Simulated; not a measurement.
# Si: a frozen normal mode

This session takes Si and sets out to freeze in mode 6 at growing amplitude.

Method: DFT r2SCAN, scalar-relativistic, plane waves, PAW.

2 further runs of the same task are left out: 2 set aside as unsound or not needed. Runs told in other sessions of the task aren't counted.

## (1) The starting structure

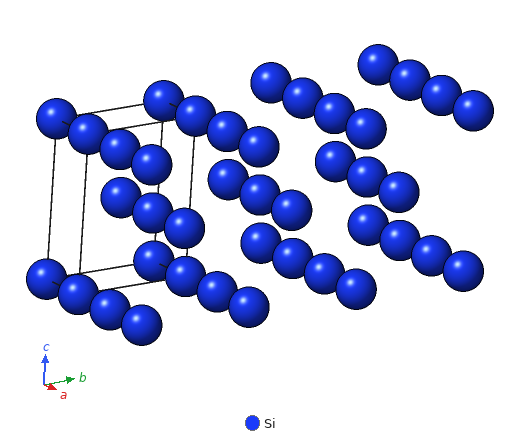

The starting structure, seen slightly off an axis (silicon blue). 3×3×1 cells are drawn. Atoms on the faces are drawn again on the opposite ones.

Structure file:

```
Si
1.0
    -1.65885   -1.65885    1.27634
    -1.65885    1.65885    1.27634
    -3.31769    0.00000   -2.55267
Si
2
Direct
  0.50000 0.50000 0.50000
  0.00000 0.00000 0.00000
```

It goes back to an entry of the Materials Project, which need not be the stable form.

It is built from the cell relaxed beforehand with the same method (14.05 Å³/atom).

## (2) The reference cell

The cell is repeated 2 times, 2 atoms in all. The reference gives a free energy of -1276.8035 eV, pressure 0.10 GPa, largest force 0.000 eV/Å and gap on the mesh none (metal). It was computed beforehand with the settings of the runs below.

## (3) Next: a frozen normal mode

Mode 6 of the phonon run on this cell, counted from the lowest, is frozen in: each atom moves by x times its row below, so x is the largest displacement.

```
atom      ux     uy      uz
 Si1  -0.370  0.000  -0.929
 Si2   0.370  0.000   0.929
```

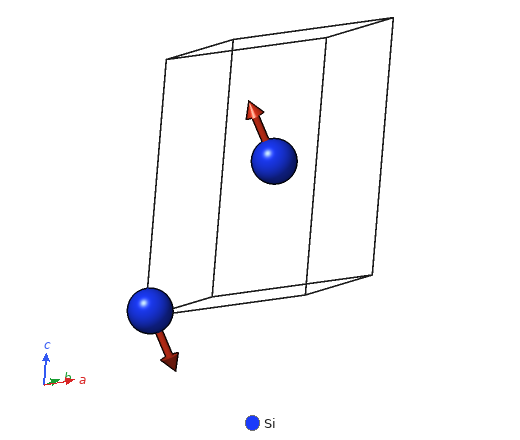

The mode's pattern as arrows, enlarged. Each atom of the cell is drawn once.

## (4) x = -0.200 Å

Input file input.yaml:

```yaml
crystal:
  lattice:
    - [-1.6588457136, -1.6588457136, 1.276336932]
    - [-1.6588457136, 1.6588457136, 1.276336932]
    - [-3.3176914272, 0.0, -2.5526738641]
  atoms:
    - { symbol: Si, position: [0.5252360624, 0.5252360624, 0.4524512857] }
    - { symbol: Si, position: [-0.0252360624, -0.0252360624, 0.0475487143] }
basis:
  ecutwfc: 500
kpoints:
  mp_grid: { grid: [24, 24, 16] }
hamiltonian:
  xc: r2scan
scf:
  occupations: { method: gaussian, width: 0.15 }
output:
  forces: true
  stress: true
  eigenvalues: true
```

Launch:

```bash
> dft run input.yaml --threads 2 --pin off --max-ram 5120MiB --backend cpu --events-out ev --progress --plain --runs-dir out
```

The log of the run, cut to the lines that bear on the results:

```text
Warning: RAYON_NUM_THREADS=2 ignored (pool sized by the plan → 2); use --threads N
[...]
Pseudopotentials: kind: paw
Pseudopotential: Si, paw, valence charge 4, recommended cutoff 500 eV (meta_gga), Si.paw
Functional definition: r2SCAN
[...]
Crystal: 2 atoms, lattice volume = 28.097 Å³
Basis set: ecut = 500 eV, 695 PW (Γ), exchange–correlation on 80×80×128 points (64 copies of the dense FFT grid, shifted against one another)
Bands: 8, of which v1, the nominal top of the filled ones, is band 4 counted from 1 (3 counted from 0)
Symmetry: 4 space group operations
Space group: C2/m (ITA 12), of the structure as read, at distance tolerance 3.0e-5 Å
k-points: 2414 of 9216
[...]
SCF iter   1: F=—  HF=-1276.243782 eV  |F-HF|=—  |Δ(HF+E_count)|=         —  Δρ=5.48e-3  dr2=8.56e-3  dr2_τ=1.84e-2  ethr=1.77e-3  ⟨swp⟩=5.1  Hψ=158742  notcnv=0
[...]
SCF iter   6: F=-1276.269622 eV  HF=-1276.269622 eV  |F-HF|=3.66e-8  |Δ(HF+E_count)|=   2.24e-5  Δρ=1.46e-5  dr2=3.90e-8  dr2_τ=7.01e-10  ethr=1.25e-9  ⟨swp⟩=5.6  Hψ=126478  notcnv=0
[...]
SCF converged after 6 iterations
Free energy (F): -1276.269622 eV
[...]
E sigma→0 (E₀):  -1276.265370 eV
Entropy (-TS):   -0.008504 eV (-4.252 meV/atom)
Fermi energy:    11.054006 eV
[...]
--- Forces (eV/Å), atoms counted from 1 ---
  atom   1  Si    -0.93859637    -0.00000000    -3.06500587
  atom   2  Si     0.93859637     0.00000000     3.06500587
[...]
--- Stress (GPa, compression-positive) ---
        8.105759       0.000000      -1.553117
        0.000000       7.189123      -0.000000
       -1.553117      -0.000000      26.211984
  P = ⅓ Tr σ = 13.8356 GPa (138.356 kbar)
--- Band table (eV; the first three rows and the last of 2414) ---
  k-point 0: bands = ["-4.9584", "4.7891", "5.0166", "15.2700", "16.4726", "16.9722", "19.6924", "20.9630"]
[...]
```

It took 29 s on 2 threads of Arm Neoverse V2, shared host; peak memory 1 GiB.

## (5) At x = 0.150 Å

Edit input.yaml of step 4 so:

```diff
@@ -6,4 +6,4 @@
   atoms:
-    - { symbol: Si, position: [0.5252360624, 0.5252360624, 0.4524512857] }
-    - { symbol: Si, position: [-0.0252360624, -0.0252360624, 0.0475487143] }
+    - { symbol: Si, position: [0.4810729532, 0.4810729532, 0.5356615357] }
+    - { symbol: Si, position: [0.0189270468, 0.0189270468, -0.0356615357] }
 basis:
@@ -20 +20,5 @@
   eigenvalues: true
+  write_density: true
+  write_potential: true
+  elf: true
+  volumetric_format: npy
```

Launch:

```bash
> dft run input.yaml --threads 2 --pin off --max-ram 5120MiB --backend cpu --events-out ev --progress --plain --runs-dir out
```

The log of the run, cut to the lines that bear on the results:

```text
Warning: RAYON_NUM_THREADS=2 ignored (pool sized by the plan → 2); use --threads N
[...]
[... 3 set-up lines as earlier in the session ...]
[...]
Crystal: 2 atoms, lattice volume = 28.097 Å³
Basis set: ecut = 500 eV, 695 PW (Γ), exchange–correlation on 80×80×128 points (64 copies of the dense FFT grid, shifted against one another)
Bands: 8, of which v1, the nominal top of the filled ones, is band 4 counted from 1 (3 counted from 0)
[... 2 set-up lines as earlier in the session ...]
k-points: 2414 of 9216
[...]
SCF iter   1: F=—  HF=-1276.502764 eV  |F-HF|=—  |Δ(HF+E_count)|=         —  Δρ=5.68e-3  dr2=8.92e-3  dr2_τ=1.44e-2  ethr=1.77e-3  ⟨swp⟩=5.1  Hψ=157456  notcnv=0
[...]
SCF iter   6: F=-1276.528781 eV  HF=-1276.528781 eV  |F-HF|=4.01e-8  |Δ(HF+E_count)|=   2.49e-5  Δρ=1.58e-5  dr2=4.74e-8  dr2_τ=6.85e-10  ethr=1.25e-9  ⟨swp⟩=8.9  Hψ=157082  notcnv=0
[...]
SCF converged after 6 iterations
Free energy (F): -1276.528781 eV
[...]
E sigma→0 (E₀):  -1276.524983 eV
Entropy (-TS):   -0.007596 eV (-3.798 meV/atom)
Fermi energy:    11.081866 eV
[...]
--- Forces (eV/Å), atoms counted from 1 ---
  atom   1  Si     0.66777165     0.00000000     1.92941041
  atom   2  Si    -0.66777165    -0.00000000    -1.92941041
[...]
--- Stress (GPa, compression-positive) ---
        4.955915       0.000000      -0.973637
        0.000000       3.744763      -0.000000
       -0.973636      -0.000000      14.545755
  P = ⅓ Tr σ = 7.7488 GPa (77.488 kbar)
--- Band table (eV; the first three rows and the last of 2414) ---
  k-point 0: bands = ["-4.7584", "4.5967", "5.0780", "15.6273", "16.8666", "17.3256", "20.0799", "20.7574"]
[...]
```

It took 39 s on 2 threads of Arm Neoverse V2, shared host; peak memory 1 GiB.

Axes a, b and c in the maps are those of this run's conventional cell (a, b, c = 4.186, 3.318, 4.186 Å).

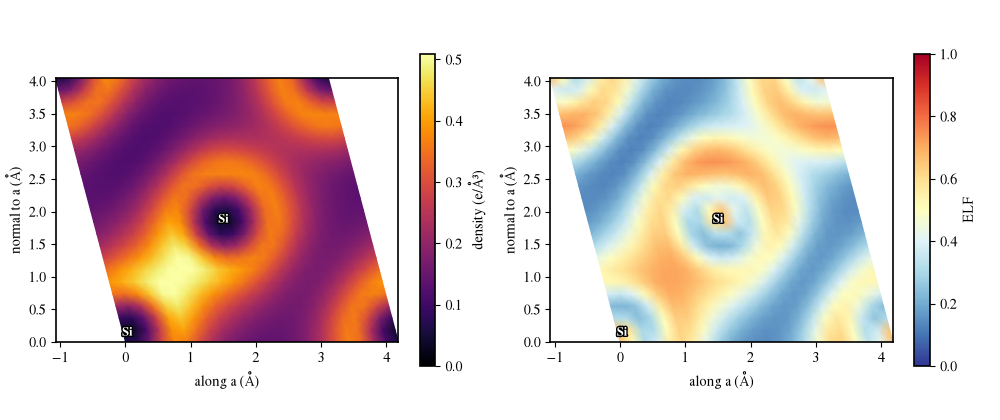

Density (left) and ELF (right) in a lattice plane of the grid's cell (edges 4.19 and 4.19 Å, at 0.000 of the third edge), which holds Si. Only atoms in the plane are labelled. Both are smooth fields of the valence electrons: close to the nuclei they are not physical.

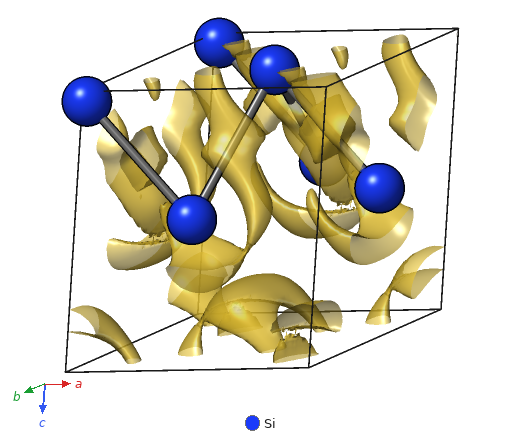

Surface of ELF = 0.68, drawn in one cell.

Outside the cores ELF peaks at 0.75 in the shell around Si, 0.9 Å from Si; 0.74 on the Si–Si line, 0.9 Å from Si.

## (6) Point x = -0.100 Å

Input file input.yaml:

```yaml
crystal:
  lattice:
    - [-1.6588457136, -1.6588457136, 1.276336932]
    - [-1.6588457136, 1.6588457136, 1.276336932]
    - [-3.3176914272, 0.0, -2.5526738641]
  atoms:
    - { symbol: Si, position: [0.5126180312, 0.5126180312, 0.4762256429] }
    - { symbol: Si, position: [-0.0126180312, -0.0126180312, 0.0237743571] }
basis:
  ecutwfc: 500
kpoints:
  mp_grid: { grid: [24, 24, 16] }
hamiltonian:
  xc: r2scan
scf:
  occupations: { method: gaussian, width: 0.15 }
output:
  forces: true
  stress: true
  eigenvalues: true
```

Launch:

```bash
> dft run input.yaml --threads 2 --pin off --max-ram 5120MiB --backend cpu --events-out ev --progress --plain --runs-dir out
```

The log of the run, cut to the lines that bear on the results:

```text
Warning: RAYON_NUM_THREADS=2 ignored (pool sized by the plan → 2); use --threads N
[...]
[... 3 set-up lines as earlier in the session ...]
[...]
Crystal: 2 atoms, lattice volume = 28.097 Å³
Basis set: ecut = 500 eV, 695 PW (Γ), exchange–correlation on 80×80×128 points (64 copies of the dense FFT grid, shifted against one another)
Bands: 8, of which v1, the nominal top of the filled ones, is band 4 counted from 1 (3 counted from 0)
[... 2 set-up lines as earlier in the session ...]
k-points: 2414 of 9216
[...]
SCF iter   1: F=—  HF=-1276.662796 eV  |F-HF|=—  |Δ(HF+E_count)|=         —  Δρ=5.82e-3  dr2=9.33e-3  dr2_τ=1.18e-2  ethr=1.77e-3  ⟨swp⟩=5.1  Hψ=156008  notcnv=0
[...]
SCF iter   6: F=-1276.688828 eV  HF=-1276.688828 eV  |F-HF|=3.82e-8  |Δ(HF+E_count)|=   2.81e-5  Δρ=1.78e-5  dr2=6.43e-8  dr2_τ=7.50e-10  ethr=1.25e-9  ⟨swp⟩=5.6  Hψ=125876  notcnv=0
[...]
SCF converged after 6 iterations
Free energy (F): -1276.688828 eV
[...]
E sigma→0 (E₀):  -1276.684661 eV
Entropy (-TS):   -0.008335 eV (-4.168 meV/atom)
Fermi energy:    11.117026 eV
[...]
--- Forces (eV/Å), atoms counted from 1 ---
  atom   1  Si    -0.42941450    -0.00000000    -1.12984825
  atom   2  Si     0.42941450     0.00000000     1.12984825
[...]
--- Stress (GPa, compression-positive) ---
        2.170153       0.000000      -0.330312
        0.000000       1.583176      -0.000000
       -0.330311      -0.000000       6.662368
  P = ⅓ Tr σ = 3.4719 GPa (34.719 kbar)
--- Band table (eV; the first three rows and the last of 2414) ---
  k-point 0: bands = ["-4.6097", "4.4545", "5.1225", "15.9043", "17.1697", "17.5918", "20.4413", "20.5901"]
[...]
```

Run time: 29 s. Hardware: 2 threads of Arm Neoverse V2, shared host; peak memory 1 GiB.

## (7) At x = 0.050 Å

Edit input.yaml of step 6 so:

```diff
@@ -6,4 +6,4 @@
   atoms:
-    - { symbol: Si, position: [0.5126180312, 0.5126180312, 0.4762256429] }
-    - { symbol: Si, position: [-0.0126180312, -0.0126180312, 0.0237743571] }
+    - { symbol: Si, position: [0.4936909844, 0.4936909844, 0.5118871786] }
+    - { symbol: Si, position: [0.0063090156, 0.0063090156, -0.0118871786] }
 basis:
```

Launch:

```bash
> dft run input.yaml --threads 2 --pin off --max-ram 5120MiB --backend cpu --events-out ev --progress --plain --runs-dir out
```

The log of the run, cut to the lines that bear on the results:

```text
[...]
SCF converged after 7 iterations
Free energy (F): -1276.776342 eV
[...]
E sigma→0 (E₀):  -1276.772344 eV
Entropy (-TS):   -0.007997 eV (-3.999 meV/atom)
Fermi energy:    11.121113 eV
[...]
--- Forces (eV/Å), atoms counted from 1 ---
  atom   1  Si     0.20690129     0.00000000     0.51755662
  atom   2  Si    -0.20690129    -0.00000000    -0.51755662
[...]
--- Stress (GPa, compression-positive) ---
        0.266664       0.000000      -0.138478
        0.000000       0.303029      -0.000000
       -0.138478      -0.000000       2.095720
  P = ⅓ Tr σ = 0.8885 GPa (8.885 kbar)
--- Band table (eV; the first three rows and the last of 2414) ---
  k-point 0: bands = ["-4.5168", "4.3661", "5.1496", "16.0836", "17.3653", "17.7597", "20.4783", "20.7747"]
[...]
```

Run time: 29 s. Hardware: 2 threads of Arm Neoverse V2, shared host; peak memory 1 GiB.

(Part 1 of 2 ends here.)
